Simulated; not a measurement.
# Silver: reflectivity from infrared to ultraviolet

Silver (Ag) in the cubic space group Fm3̄m, a = 4.085 Å. The response was computed with PBE, from independent transitions between the bands, on a mesh of 18 × 18 × 18 k-points. The carriers enter as a Drude term with a damping of 0.05 eV, which is set by hand.

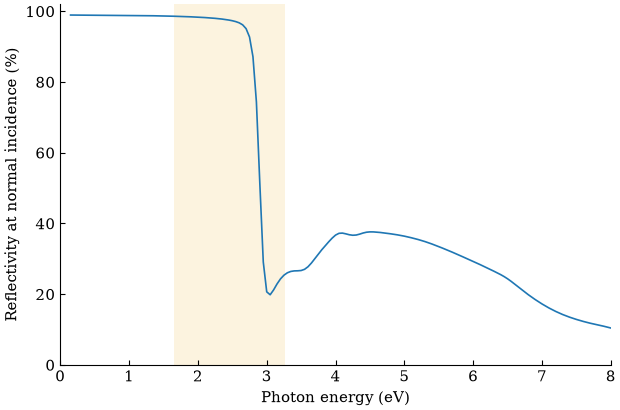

At 0.5 eV the metal reflects 99 % of the light. Within the visible range (shaded) the value runs between 20 and 99 %. Reflectivity falls under one half at 3.0 eV. The carriers alone would have a plasma energy of 9.1 eV; transitions between bands shape the curve as well. The steepest fall, near 2.9 eV, comes with transitions from the filled d bands. PBE puts these too close to the Fermi level, so a measured curve falls at a higher energy.

Local fields are left out.

Run time: 7.9 s on 4 threads of Arm Neoverse V1, shared host (SCF and optical response, PBE, Ag, 1 atom, k-mesh 13×13×13, cutoff 420 eV, dense mesh 18×18×18).
